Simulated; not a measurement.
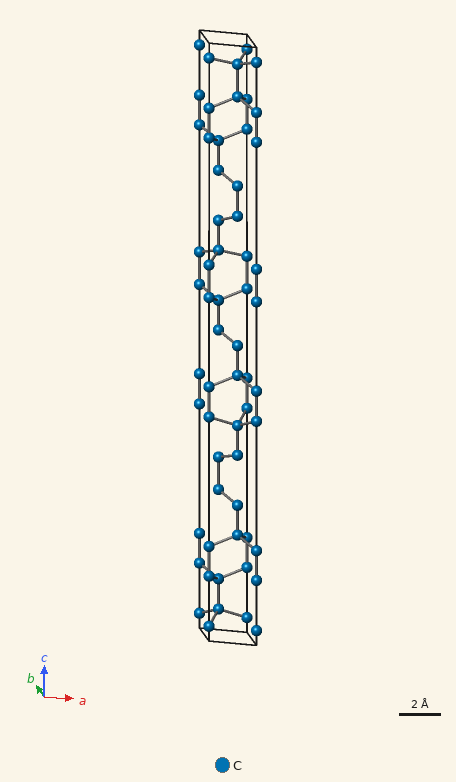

*The structure as given in the input (ball-and-stick view of the cell 3 times as large as that of the calculation, set on its symmetry axes, seen slightly off an axis).*

Near neighbours in the crystal (not all of them lie inside the picture): C has 4 C at 1.49 to 1.67 Å.

**Run report: C, single-point calculation**

- system: C (R3m, 10 atoms in the cell)
- method: DFT LDA, scalar-relativistic, plane waves, PAW, no spin polarisation

The structure derives from an entry of the Crystallography Open Database. It belongs to a series of runs on one base structure; here: atom 7 (C) moved -0.120 A along Cartesian [0 0 1]. Figures and captions count atoms from 1; the log counts them from 0 in places.

Input file
```yaml
crystal:
  lattice:
    - [1.2456453765, 0.7191736934, 10.2538776067]
    - [-1.2456453765, 0.7191736934, 10.2538776067]
    - [0.0, -1.4383473869, 10.2538776067]
  atoms:
    - { symbol: C, position: [0.0248185524, 0.0248185524, 0.0248185524] }
    - { symbol: C, position: [0.9751814476, 0.9751814476, 0.9751814476] }
    - { symbol: C, position: [0.1086956498, 0.1086956498, 0.1086956498] }
    - { symbol: C, position: [0.8913043502, 0.8913043502, 0.8913043502] }
    - { symbol: C, position: [0.1583656632, 0.1583656632, 0.1583656632] }
    - { symbol: C, position: [0.8416343368, 0.8416343368, 0.8416343368] }
    - { symbol: C, position: [0.3709636135, 0.3709636135, 0.3709636135] }
    - { symbol: C, position: [0.6251354232, 0.6251354232, 0.6251354232] }
    - { symbol: C, position: [0.4253218689, 0.4253218689, 0.4253218689] }
    - { symbol: C, position: [0.5746781311, 0.5746781311, 0.5746781311] }
basis:
  ecutwfc: 420
kpoints:
  mp_grid: { grid: [12, 12, 12] }
hamiltonian:
  xc: lda
scf:
  occupations: { method: gaussian, width: 0.05 }
output:
  forces: true
  stress: true
  eigenvalues: true
  write_density: true
  write_potential: true
  elf: true
  volumetric_format: npy
```

Run on 2 threads of Arm Neoverse V2, 24 GiB of memory available, shared host.

Launched with:
```bash
dft run input.yaml --threads 2 --pin off --max-ram 5120MiB --backend cpu --events-out ev --progress --plain --runs-dir out
```

The program's output
```
basis.fft_grid_basis auto: the FFT boxes are laid along the combinations [[1, -1, 0], [0, 1, 0], [0, -1, 1]] of the cell's own vectors, 2.491, 10.354 and 2.491 Å long. The dense box has 18×72×18 points. Along the cell's own vectors, as sized, it would have 72×72×72, 16.00 times as many. Of the 6 symmetry operations that the crystal satisfies within crystal.symmetry.tolerance (time reversal apart; of a slab, those that keep its plane) the dense box along the cell's own vectors carries 6, and the one as laid loses 4 of those. basis.fft_grid_basis: typed keeps the cell's own vectors: state it where this run's energies or levels are differenced outside the engine with another run's, or held beside a run that keeps those vectors. Those combinations have planes normal to reciprocal vector 3, as the cell's own vectors have. Each planar average written beside output.write_density, output.write_potential has a row for each plane of the box: 18. The volumetric files lie along those combinations, not along the cell's own vectors: a cube or XSF file states them, and fields.json those of NumPy files.
Engine: dft, aarch64-unknown-linux-gnu
Pseudopotentials: kind: paw
Pseudopotential: C, paw, valence charge 4, recommended cutoff 420 eV (normal), C.paw
Functional definition: SPW92
  exchange = slater_x
  correlation = pw_c
Crystal: 10 atoms, lattice volume = 55.115 Å³
Basis set: ecut = 420 eV, 1031 PW (Γ), FFT grids on a1−a2, a2, −a2+a3
Bands: 30, of which v1, the nominal top of the filled ones, is band 20 counted from 1 (19 counted from 0)
Symmetry: 6 space group operations
Space group: R3m (ITA 160), of the structure as read, at distance tolerance 3.8e-5 Å
k-points: 189 of 1728 (time reversal used)
Non-local potential: C, projectors of the file, l = 0: 2, l = 1: 2, l = 2: 1
PAW form: soft (Blöchl's): semilocal exchange-correlation on the pseudo side does not see the compensation charge
PAW frozen core: C, regenerated for the run's functional, and the local potential with it (the file was generated under x = pbe(κ = 0.804, μ = 0.2195149727645171), c = pbe(β = 0.06672455060314922))
PAW one-centre angular grid: C, 110 points (default); XC on 64 Gauss nodes
Initial density: superposition of atomic densities (neutral atoms: chi_scale 0, normalization atom), corrected by the library's trained network
Initial wavefunctions: pseudopotential atomic-orbital guess
Functional: x = slater, c = lda
SCF iter   1: F=—  HF=-2429.549606 eV  |F-HF|=—  |Δ(HF+E_count)|=         —  Δρ=8.22e-3  dr2=2.65e-2  ethr=1.77e-3  ⟨swp⟩=6.1  Hψ=27309  notcnv=0  defer=90
preconditioner: auto → none  [insulator: Δε(μ)=4.174 eV  Ē_g=17.192 eV  σ=0.050 eV  W_gap=1.00  n_scr=8 (ndim 8)  ℏωp=31.6 eV  f_vac=0.000  D(μ)=0.00/eV (n_scr^D=0)  ε∞_Penn≈4.4]
SCF iter   2: F=—  HF=-2429.542878 eV  |F-HF|=—  |Δ(HF+E_count)|=   6.73e-3  Δρ=3.80e-3  dr2=4.07e-3  ethr=6.62e-5  ⟨swp⟩=1.4  Hψ=8078  notcnv=0  defer=300
SCF iter   3: F=—  HF=-2429.541754 eV  |F-HF|=—  |Δ(HF+E_count)|=   1.12e-3  Δρ=6.67e-4  dr2=2.93e-4  ethr=1.02e-5  ⟨swp⟩=2.8  Hψ=8106  notcnv=0  defer=300
SCF iter   4: F=—  HF=-2429.541670 eV  |F-HF|=—  |Δ(HF+E_count)|=   8.35e-5  Δρ=1.36e-4  dr2=5.17e-6  ethr=7.32e-7  ⟨swp⟩=2.0  Hψ=7362  notcnv=0  defer=300
SCF iter   5: F=—  HF=-2429.541669 eV  |F-HF|=—  |Δ(HF+E_count)|=   1.02e-6  Δρ=3.44e-5  dr2=2.51e-7  ethr=1.29e-8  ⟨swp⟩=2.2  Hψ=8199  notcnv=0  defer=300
SCF iter   6: F=-2429.541669 eV  HF=-2429.541669 eV  |F-HF|=7.82e-9  |Δ(HF+E_count)|=   4.06e-8  Δρ=5.99e-6  dr2=1.22e-8  ethr=2.50e-10  ⟨swp⟩=14.1  Hψ=36813  notcnv=0
SCF 1 converged in 6 iterations: F = -2429.541669 eV  dr2 = 1.22e-8
  greatest PAW one-centre occupation: 0.649 electrons in one spin orbital (limit 2), on the C atom at site 0 (counted from 0), in its partial waves of l = 0
SCF converged after 6 iterations
Free energy (F): -2429.541669 eV
Harris-Foulkes:  -2429.541669 eV  (|F-HF|=7.82e-9)
Internal energy: -2429.541669 eV  (E = F + TS)
E sigma→0 (E₀):  -2429.541669 eV
Fermi energy:    16.066338 eV
--- Per-component energies (eV) ---
  E_band       = 179.371923
  E_kinetic    = 932.604000
  E_local      = -617.971216  (includes V_loc(G=0)·N_el)
  E_nonlocal   = 279.209292
  E_hartree    = 133.581473
  E_xc         = -486.125106
  E_vxc        = -605.245955  (∫ρ·V_xc dr)
  E_paw        = -918.527596  (= ΣΔE_a)
  E_vpaw       = -76.387276  (= ΣTr[D̂ρ^β])
  E_aug_tail   = 0.000093  (compensation charges beyond the density's cutoff)
  E_ewald      = -1752.940934
  E_core_change = 0.628325  (= ΣΔE_core)
  E_smearing   = -0.000000  (= −TS)
  E_closure    = 0.000000  (closes the sum)
  Σ components = -2429.541669   (vs F -2429.541669, Δ=0.00e0)
--- Forces (eV/Å), atoms counted from 1 ---
  atom   1  C      0.00000000     0.00000000    -2.69848411
  atom   2  C      0.00000000     0.00000000    -0.75635935
  atom   3  C      0.00000000     0.00000000    -0.65424163
  atom   4  C      0.00000000    -0.00000000     0.00240158
  atom   5  C      0.00000000    -0.00000000     0.06165979
  atom   6  C      0.00000000     0.00000000    -0.01518916
  atom   7  C      0.00000000    -0.00000000     4.96270825
  atom   8  C      0.00000000     0.00000000    -0.12341361
  atom   9  C      0.00000000     0.00000000    -0.76657367
  atom  10  C      0.00000000     0.00000000    -0.01250940
  max |Σ_I F_I| component: 1.34e-6 eV/Å
--- Stress (GPa, compression-positive) ---
        1.572589       0.000000      -0.000000
        0.000000       1.572589       0.000000
       -0.000000       0.000000       1.004716
  P = ⅓ Tr σ = 1.3833 GPa (13.833 kbar)
--- Band table (eV; the first three rows and the last of 189) ---
  k-point 0: bands = ["-8.2028", "-7.2513", "-6.8380", "-3.9570", "-3.6748", "1.9318", "2.1199", "8.4461", "8.9869", "10.5426", "10.5426", "10.9776", "10.9776", "12.0065", "12.0065", "12.4313", "12.4313", "13.5535", "13.5535", "13.9522", "18.7318", "19.2351", "19.2351", "20.6259", "20.6259", "20.9533", "20.9533", "21.1711", "21.5459", "22.3012"]
  k-point 1: bands = ["-8.0277", "-7.0861", "-6.6559", "-3.8303", "-3.4727", "1.9904", "2.3628", "8.4414", "9.0912", "9.7063", "10.1491", "10.1607", "10.5959", "11.1759", "11.6886", "11.7325", "12.1399", "12.8258", "13.2810", "13.6626", "19.0100", "19.3768", "19.6480", "20.4164", "20.8520", "21.1231", "21.3954", "21.6502", "21.9518", "22.2602"]
  k-point 2: bands = ["-7.5040", "-6.5901", "-6.1138", "-3.4191", "-2.9028", "2.2909", "2.9391", "7.6901", "8.1040", "8.4655", "9.2170", "9.3109", "9.3593", "9.7460", "10.1388", "10.9393", "11.1341", "11.4176", "12.6032", "12.9503", "19.1104", "19.3633", "20.0625", "20.6231", "20.7267", "21.6704", "22.2833", "22.5076", "22.6164", "22.8466"]
  k-point 188: bands = ["-8.0357", "-7.7837", "-5.8395", "-5.4690", "-2.2738", "0.0197", "5.0227", "5.4194", "10.4925", "10.4925", "11.2192", "11.2192", "11.5509", "11.5509", "11.7276", "12.4591", "12.9426", "12.9426", "13.2880", "13.2880", "19.5112", "19.6169", "19.6169", "19.8792", "19.8792", "20.2901", "21.4720", "21.4720", "22.0813", "22.0813"]
```

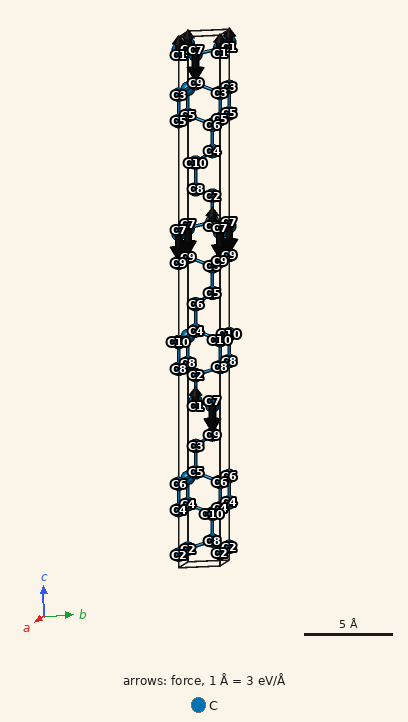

*Forces on the atoms as black arrows (ball-and-stick view of the cell 3 times as large as that of the calculation, set on its symmetry axes, seen slightly off an axis; atoms are numbered from 1 in the order of the input); the smallest are left out.*

The largest act on C7 (4.96 eV/Å); C1 (2.70 eV/Å). The geometry is not a stationary point of this energy.

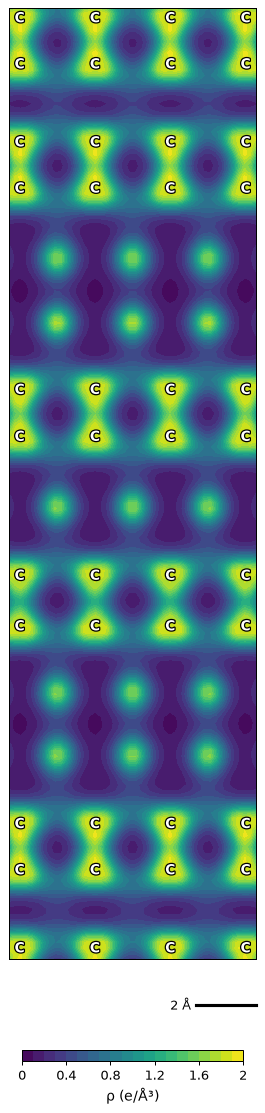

*Valence pseudo-density on the (010) plane of the conventional cell.*

Atoms in the plane: C. C–C (1.53 Å): the density is about 1.7 e/Å³ at the midpoint. C–C (1.67 Å): ρ at the midpoint is about 1.2 e/Å³. Away from the nuclei the density in this plane falls to 0.07 e/Å³ at its lowest. Core electrons are frozen (PAW), so the fields are smoothed inside the atomic spheres.

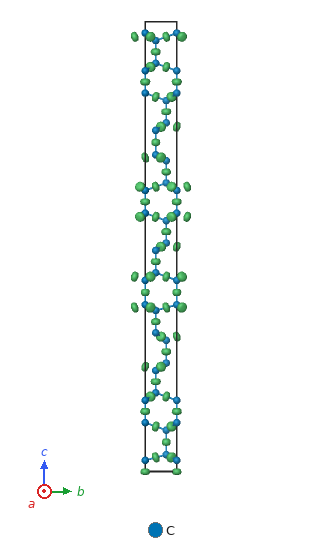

*Isosurface of the electron localisation function at 0.85 (green), seen along the a axis. Only the valence region is drawn (cores and ρ < 0.01 e/Å³ removed). Sticks mark near contacts. The outline is the cell set on symmetry axes.*

C–C (1.55 Å): the ELF peaks at about 0.95 between the atoms, as expected for localised, shared-pair bonding.

Summary

- outcome: converged
- space group (tolerance 0.01 Å): R3m (160)
- electrons treated: 40
- free energy: −2429.5417 eV
- Fermi energy: 16.066 eV
- gap on the k-point mesh: 4.23 eV
- pressure: 1.38 GPa
- largest force (length of the vector): 4.963 eV/Å
- wall time: 23 s (CPU time 45 s)
- peak memory: 0.44 GiB
